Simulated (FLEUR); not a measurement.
## A series of single points on WC

System: WC (2 atoms in the cell).
Method: Kohn-Sham DFT of a periodic cell, PBEsol, all-electron, no spin polarisation (FLEUR MaX-R8.1 (later development tree)).

The 7 runs differ only in the geometry, by an even scaling of the cell at fixed fractional positions. The structure derives from an entry of the Crystallography Open Database.

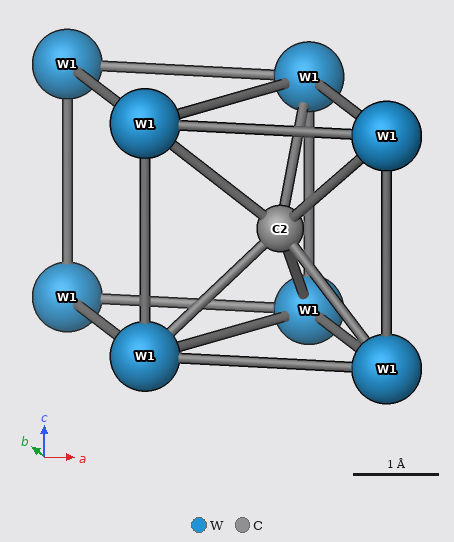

Figure 1. The structure of run 4 (ball-and-stick view of the cell of the calculation, seen slightly off an axis; atoms are numbered from 1 in the order of the input). An atom can appear more than once, as a periodic image.

### Input of run 4
```
<?xml version="1.0" encoding="UTF-8" standalone="no"?>
<fleurInput fleurInputVersion="0.39">
   <comment>
      WC                                                                                                  
   </comment>
   <calculationSetup>
      <cutoffs Kmax="5.03" Gmax="15.6" GmaxXC="15.6" numbands="0"/>
      <scfLoop itmax="60" minDistance="0.00001" maxIterBroyd="15" imix="Anderson" alpha="0.05" precondParam="0.0" spinf="2.0" sdNocoIR="T"/>
      <coreElectrons ctail="T" frcor="F" kcrel="0" coretail_lmax="0"/>
      <xcFunctional name="PBEs" relativisticCorrections="F"/>
      <magnetism jspins="1"/>
      <soc l_soc="F" theta="0.0" phi="0.0" spav="F"/>
      <expertModes spex="0" secvar="F"/>
      <geometryOptimization l_f="T" forcealpha="1.0" forcemix="BFGS" epsdisp="0.0005" epsforce="0.0002"/>
      <ldaU l_linMix="F" mixParam="0.05" spinf="1.0"/>
   </calculationSetup>
   <cell>
      <bzIntegration valenceElectrons="32.0" mode="hist" fermiSmearingEnergy="0.00183747">
         <kPointListSelection listName="default-1"/>
         <!-- k-points included here -->
         <xi:include xmlns:xi="http://www.w3.org/2001/XInclude" href="kpts.xml"> </xi:include>
      </bzIntegration>
      <!-- symmetry operations included here -->
      <xi:include xmlns:xi="http://www.w3.org/2001/XInclude" href="sym.xml"> </xi:include>
      <bulkLattice scale="1.0">
         <bravaisMatrix>
            <row-1>    5.4924889811498998     0.0000000000000000     0.0000000000000000</row-1>
            <row-2>   -2.7462444905749499     4.7566349876829213     0.0000000000000000</row-2>
            <row-3>    0.0000000000000000     0.0000000000000000     5.3603971250403593</row-3>
         </bravaisMatrix>
      </bulkLattice>
   </cell>
   <atomSpecies>
      <species name="Tungsten (W)" element="W" atomicNumber="74">
         <mtSphere radius="2.3" gridPoints="787" logIncrement="0.017"/>
         <atomicCutoffs lmax="10" lnonsphr="10"/>
         <electronConfig flipSpins="F">
            <coreConfig>(1s1/2) (2s1/2) (2p1/2) (2p3/2) (3s1/2) (3p1/2) (3p3/2) (4s1/2) (3d3/2) (3d5/2) (4p1/2) (4p3/2) (4d3/2) (4d5/2)</coreConfig>
            <valenceConfig>(5s1/2) (5p1/2) (5p3/2) (6s1/2) (4f5/2) (4f7/2) (5d3/2) (5d5/2)</valenceConfig>
            <stateOccupation state="(5d3/2)" spinUp="0.800000" spinDown="0.800000"/>
            <stateOccupation state="(5d5/2)" spinUp="1.200000" spinDown="1.200000"/>
         </electronConfig>
         <energyParameters s="6" p="6" d="5" f="4"/>
         <lo type="SCLO" l="0" n="5" eDeriv="0"/>
         <lo type="SCLO" l="1" n="5" eDeriv="0"/>
         <lo type="SCLO" l="2" n="5" eDeriv="2"/>
         <lo type="SCLO" l="3" n="4" eDeriv="2"/>
      </species>
      <species name="Carbon (C)" element="C" atomicNumber="6">
         <mtSphere radius="1.43" gridPoints="487" logIncrement="0.021"/>
         <atomicCutoffs lmax="8" lnonsphr="8"/>
         <electronConfig flipSpins="F">
            <coreConfig>(1s1/2)</coreConfig>
            <valenceConfig>(2s1/2) (2p1/2) (2p3/2)</valenceConfig>
            <stateOccupation state="(2p1/2)" spinUp="0.333333" spinDown="0.333333"/>
            <stateOccupation state="(2p3/2)" spinUp="0.666667" spinDown="0.666667"/>
         </electronConfig>
         <energyParameters s="2" p="2" d="3" f="4"/>
         <lo type="SCLO" l="0" n="2" eDeriv="2"/>
         <lo type="SCLO" l="1" n="2" eDeriv="2"/>
         <lo type="SCLO" l="2" n="3" eDeriv="2"/>
      </species>
   </atomSpecies>
   <atomGroups>
      <atomGroup species="Tungsten (W)">
         <relPos label="                   1">.0000000000 .0000000000 .0000000000</relPos>
         <force calculate="T" relaxXYZ="TTT"/>
      </atomGroup>
      <atomGroup species="Carbon (C)">
         <relPos label="                   2">-1.000/3.000 1.000/3.000 1.000/2.000</relPos>
         <force calculate="T" relaxXYZ="TTT"/>
      </atomGroup>
   </atomGroups>
   <output dos="F" band="F" slice="F">
      <checks vchk="F" cdinf="F"/>
      <bandDOS minEnergy="-.5*Htr" maxEnergy="0.5*Htr" sigma="0.015" storeEVData="T"/>
      <vacuumDOS vacdos="F" integ="F" star="F" nstars="0" locx1="0.0" locy1="0.0" locx2="0.0" locy2="0.0" nstm="0" tworkf="0.0"/>
      <unfoldingBand unfoldBand="F" supercellX="1" supercellY="1" supercellZ="1"/>
      <plotting iplot="0" polar="F">
         <plot TwoD="T" vec1="  1.0  0.0  0.0" vec2="  0.0  1.0  0.0" vec3="  0.0  0.0  1.0" zero="  0.0  0.0  0.0" file="plot"/>
      </plotting>
      <chargeDensitySlicing numkpt="0" minEigenval="0.0" maxEigenval="0.0" nnne="0" pallst="F"/>
      <specialOutput eonly="F"/>
      <moessbauerParams electricFieldGradient="T" isomerShift="T" coreHyperfine="T" valenceHyperfine="T"/>
      <magneticCircularDichroism mcd="F" energyLo="-10.0" energyUp="0.0"/>
   </output>
  <!-- We include the file relax.xml here to enable relaxations (see documentation) -->
  <xi:include xmlns:xi="http://www.w3.org/2001/XInclude" href="relax.xml"> <xi:fallback/> </xi:include>
</fleurInput>
```

Command:
```bash
inpgen -f crystal.txt -profile fastHighL; fleur_MPI
```

Run 2 has the same physical settings and fractional positions; its lattice vectors (Å) are:
```
   2.867218    0.000000    0.000000
  -1.433609    2.483084    0.000000
   0.000000    0.000000    2.798263
```

### Results, with one run withheld

| run | volume per atom (Å³) | free energy per atom, from the lowest run given (meV) |
| --- | --- | --- |
| 1 | 9.754 | 38.63 |
| 2 | 9.961 | ? |
| 3 | 10.169 | 1.05 |
| 4 | 10.376 | 0.00 |
| 5 | 10.584 | 9.20 |
| 6 | 10.791 | 27.66 |
| 7 | 10.999 | 54.39 |

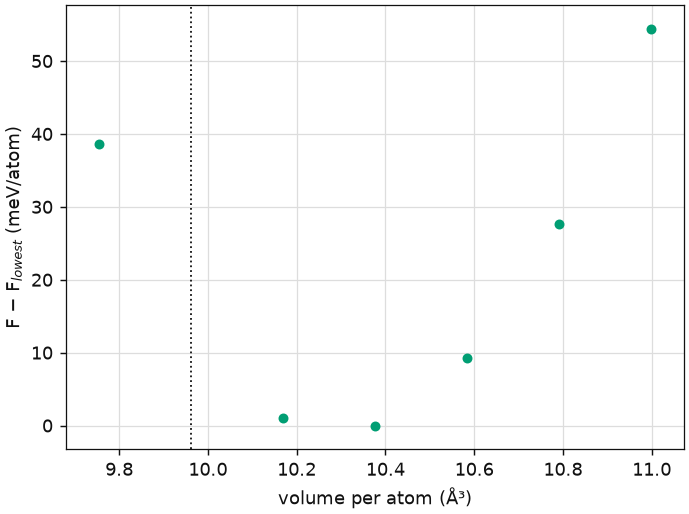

Figure 2. Free energy per atom of the runs given; the dotted line marks run 2.

Estimate the energy of run 2 from the others.

A cubic polynomial in V^(−2/3) (the Birch–Murnaghan form), fitted to the 6 runs given, misses them by at most 0.04 meV per atom. With x = V^(−2/3) − 0.20945 Å⁻², it reads F = 1.5275 − 2518.6 x + 6.6027e+05 x² + 4.8005e+05 x³ (meV per atom). At run 2 it gives 13.53 meV per atom, and the run itself gives 13.51. The fit has its minimum at 10.292 Å³ per atom, where V d²F/dV² gives 410 GPa. Cell shape and fractional positions are held, so this is the stiffness under even scaling; the relaxed bulk modulus wasn't computed.

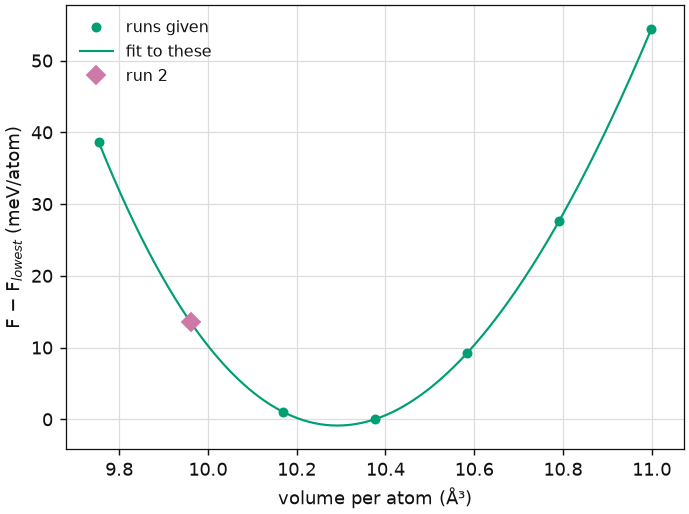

Figure 3. The fit and the withheld run.

### Output (run 2)
```
Welcome to FLEUR        (www.flapw.de)
      MaX-Release 8.1          (www.max-centre.eu)

 ========== k-point set info ==========
 Selected k-point list: default-1
 k-point list type: mesh
 10 x 10 x 9
 Number of k points: 70

 ------------Calculation Setup---------------------------
 Number of MPI-tasks      :            1
 Number of PE/node        :            1
 Number of OMP-threads    :            1
 Most efficient MPI parallelization for:
           1           2           5           7          10          14          35          70
 Additional eigenvalue parallelization possible
 Number of basis functions:          371
 Approximate size of matrices (H+S) per k-point:         0.004 GB
 --------------------------------------------------------

 Iteration:     1   Distance:      25.67237943 me/bohr^3

 Iteration:     2   Distance:      21.88730966 me/bohr^3

 Iteration:     3   Distance:       8.55513321 me/bohr^3

 Iteration:     4   Distance:       6.26042116 me/bohr^3

 Iteration:     5   Distance:       3.19064477 me/bohr^3

 Iteration:     6   Distance:       0.69198427 me/bohr^3

 Iteration:     7   Distance:       0.36372243 me/bohr^3

 Iteration:     8   Distance:       0.04756229 me/bohr^3

 Iteration:     9   Distance:       0.02854164 me/bohr^3

 Iteration:    10   Distance:       0.00437986 me/bohr^3

 Iteration:    11   Distance:       0.00347132 me/bohr^3

 Iteration:    12   Distance:       0.00061084 me/bohr^3

 Iteration:    13   Distance:       0.00013763 me/bohr^3

 Iteration:    14   Distance:       0.00015904 me/bohr^3

 Iteration:    15   Distance:       0.00000416 me/bohr^3

 ********************************************************************
 Run finished successfully
 Stop message:
   all done
 ********************************************************************
```

Notes: Spin–orbit coupling is left out, which matters for W.

Wall times with 2 atoms in the input: PBEsol equation of state (6 runs), 71 to 98 s each; PBEsol single point, 2 min. They ran on one thread of Arm Neoverse V2. Each time covers all that its run computed. The hosts were shared with other jobs.
